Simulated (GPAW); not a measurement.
# Cost against accuracy in the optics of ZnS, part 2 of 2

How far do the settings move the optical read-outs of ZnS? The cell comes from an older database entry, whose edges can differ from later determinations, mostly by under a per cent.

GPAW 26.7.0; DFT, LDA, plane-wave PAW (GPAW data sets), scalar-relativistic, RPA, optical limit.

So far. Step 7 (Scissors of 1.2 eV): ε∞ goes from 6.04 to 5.16 and the main peak goes from 5.78 to 6.98 eV, at about the same cost with the bands' step included (this step alone took 7.2 s, against 6.9 s).

The database entry behind the starting cell differs from later determinations by our own check (about 0.1 % short), so it need not match the best structure at ambient conditions.

## 8. Scissors of 1.6 eV (continued)

The Im ε has structure finer than the step of the table below, so its rows give means over 1 eV, whole bins alone (the curve runs from 0 to 14.0 eV). Peaks (eV: height): base run 3.8: 5.26, 4.5: 7.02, 5.8: 10.5, 7.8: 6.39; scissors of 1.6 eV 6.1: 7.02, 7.4: 10.5, 9.5: 6.46.

The runs together. Table of Im ε by photon energy; means over each step:

```
photon energy (eV)  base run  scissors of 1.6 eV
                 1    0.0917              0.0257
                 2     0.696              0.0648
                 3      1.81               0.280
                 4      4.67                1.12
                 5      6.20                2.80
                 6      9.55                5.46
                 7      5.38                7.72
                 8      5.45                8.06
                 9      3.63                5.51
                10      2.39                4.80
                11      2.02                3.01
                12      1.58                2.35
                13      1.23                1.75
```

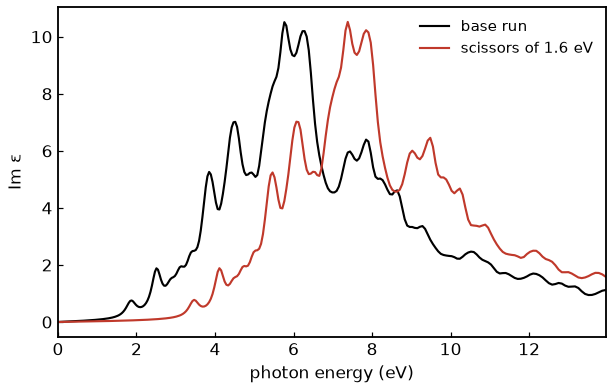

Im ε against photon energy.

ε∞ goes from 6.04 to 4.95 and the main peak goes from 5.78 to 7.38 eV, at about the same cost with the bands' step included (this step alone took 7 s, against 6.9 s).

## 9. Scissors of 2 eV

Input file df.py:

```python
from gpaw.response.df import DielectricFunction

df = DielectricFunction('full.gpw', frequencies={'type': 'nonlinear', 'domega0': 0.03, 'omega2': 8},
                        ecut=50,
                        eta=0.15,
                        nbands=40,
                        eshift=2.0,
                        txt='df.txt')
for direction in ['x']:
    df.get_dielectric_function(xc='RPA', direction=direction, filename=f'df_{direction}.csv')
```

Started as:

```bash
$ OMP_NUM_THREADS=1 python df.py
```

Numbers of over 12 decimals in the logs are rounded to 6 here.

The log of the run:

```text
Using integrator: PointIntegrator
NonLinearFrequencyDescriptor(from 0.000 to 58.501 eV, 485 points)
Nonperiodic BCs:  [False False False]
Using integrator: PointIntegrator
NonLinearFrequencyDescriptor(from 0.000 to 58.501 eV, 485 points)
Nonperiodic BCs:  [False False False]

Calculating chi0 body with:
    Ground state adapter containing:
    Number of spins: 1
    Number of kpoints: 1331
    Number of irreducible kpoints: 56
    Number of completely occupied states: 9
    Number of partially occupied states: 9

    Linear response parametrization:
    q_c: [0.0, 0.0, 0.0]
[...]
Calculating chi0 optical extensions with:
    Ground state adapter containing:
    Number of spins: 1
    Number of kpoints: 1331
    Number of irreducible kpoints: 56
    Number of completely occupied states: 9
    Number of partially occupied states: 9

    Linear response parametrization:
    Number of frequency points: 485
    Planewave cutoff: 50.0
    Number of bands: 40
    Number of planewaves: 27
    Broadening (eta): 0.15
Integrating chi0 head and wings.

Symmetries of q_c:
    Direct symmetries (Uq -> q): 24
    Indirect symmetries (TUq -> q): 24
In total 48 allowed symmetries.

56 groups of equivalent kpoints. 95.792637% reduction.

Integral kind: spectral function wings
```

Run time: 7.4 s. Hardware: 1 thread of Arm Neoverse V1, shared host; peak memory 0.22 GiB.

This step gave:

```
electronic dielectric constant ε∞, mean over x, y and z (by symmetry where fewer were run) : 4.751
main peak of Im epsilon, first axis                                                        : 7.783 eV
```

The Im ε has structure finer than the step of the table below, so its rows give means over 1 eV, whole bins alone (the curve runs from 0 to 14.0 eV). Peaks (eV: height): base run 3.8: 5.26, 4.5: 7.02, 5.8: 10.5, 7.8: 6.39; scissors of 2 eV 6.5: 7.06, 7.8: 10.5, 9.9: 6.45.

The runs together. Im ε against photon energy; means over each step:

```
photon energy (eV)  base run  scissors of 2 eV
                 1    0.0917            0.0210
                 2     0.696            0.0502
                 3      1.81             0.122
                 4      4.67             0.717
                 5      6.20              1.82
                 6      9.55              4.70
                 7      5.38              6.23
                 8      5.45              9.59
                 9      3.63              5.43
                10      2.39              5.51
                11      2.02              3.69
                12      1.58              2.44
                13      1.23              2.07
```

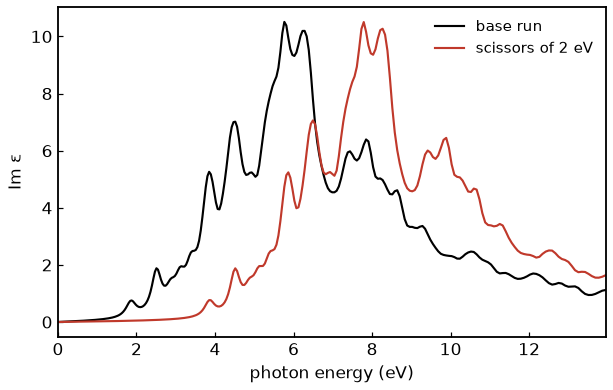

Im ε against photon energy.

ε∞ goes from 6.04 to 4.75 and the main peak goes from 5.78 to 7.78 eV, at about the same cost with the bands' step included (this step alone took 7.4 s, against 6.9 s).

## 10. Cost and result

Times include the step that made the bands; memory is that of the last step alone.

Times are for 1 thread of Arm Neoverse V1, shared host. Results by setting:

```
no.                       run  electronic dielectric constant ε∞, mean over x, y and z (by symmetry where fewer were run)  main peak of Im epsilon, first axis (eV)  time  memory (GiB)
  1  dielectric function, RPA                                                                                       6.038                                     5.778  69 s          0.23
  2        scissors of 0.4 eV                                                                                       5.700                                     6.180  69 s          0.23
  3        scissors of 0.8 eV                                                                                       5.414                                     6.581  69 s          0.22
  4        scissors of 1.2 eV                                                                                       5.164                                     6.982  69 s          0.22
  5        scissors of 1.6 eV                                                                                       4.946                                     7.382  69 s          0.22
  6          scissors of 2 eV                                                                                       4.751                                     7.783  70 s          0.22
```

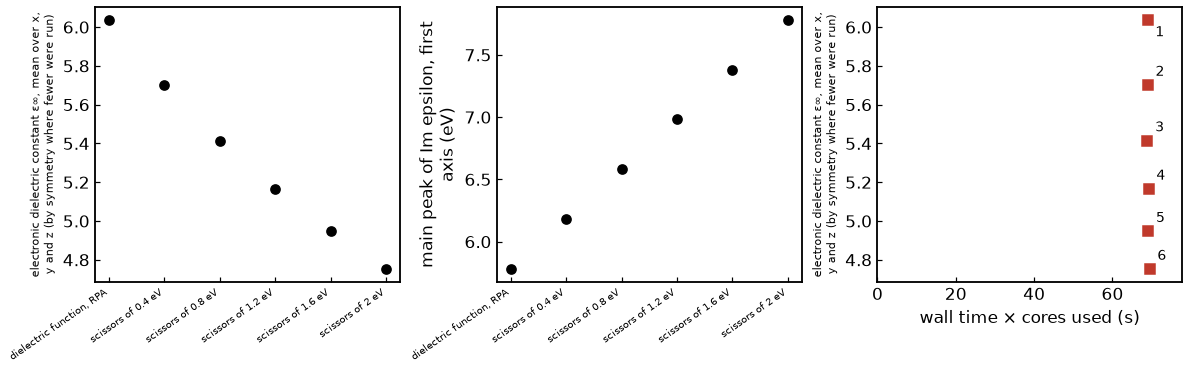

The series as plots; the last panel sets the first result against cost, with the runs numbered as in the table.

## 11. Outcome

- electronic dielectric constant ε∞, mean over x, y and z (by symmetry where fewer were run) (RPA): 6.04
- main peak of Im epsilon, first axis: 5.78 eV

In words: ε∞ moves most in “scissors of 2 eV” (-21 %), “scissors of 1.6 eV” (-18 %) and “scissors of 1.2 eV” (-14 %). On the mesh the gap is 1.86 eV and the least direct gap 1.86 eV. Across the runs of step 10 the electronic dielectric constant ε∞, mean over x, y and z (by symmetry where fewer were run) runs from 4.75 (scissors of 2 eV) to 6.04 (dielectric function, RPA). Excitons and phonon-assisted transitions are missing; LDA gaps are as a rule too small, which pulls the onset down and ε∞ up. The sum runs over mesh points, so small or evenly spaced maxima can still be ripples of the mesh. In this version of GPAW the matrix elements of the optical limit are incomplete, which can lower ε − 1 by up to a tenth where first-row anions or d states rule, and shift it by more in d metals.

[Machine, clock and banner lines and Python warnings are left out of the logs.]

[Logs are printed without paths, hosts, clocks, repeated set-up lines and the standing remarks that a program may print on its own settings, such as how far it seeks lower states.]

[Hosts, paths, dates, database ids (printed as entryN), source tags and the programs' standing remarks are cut or masked in the printed files.]
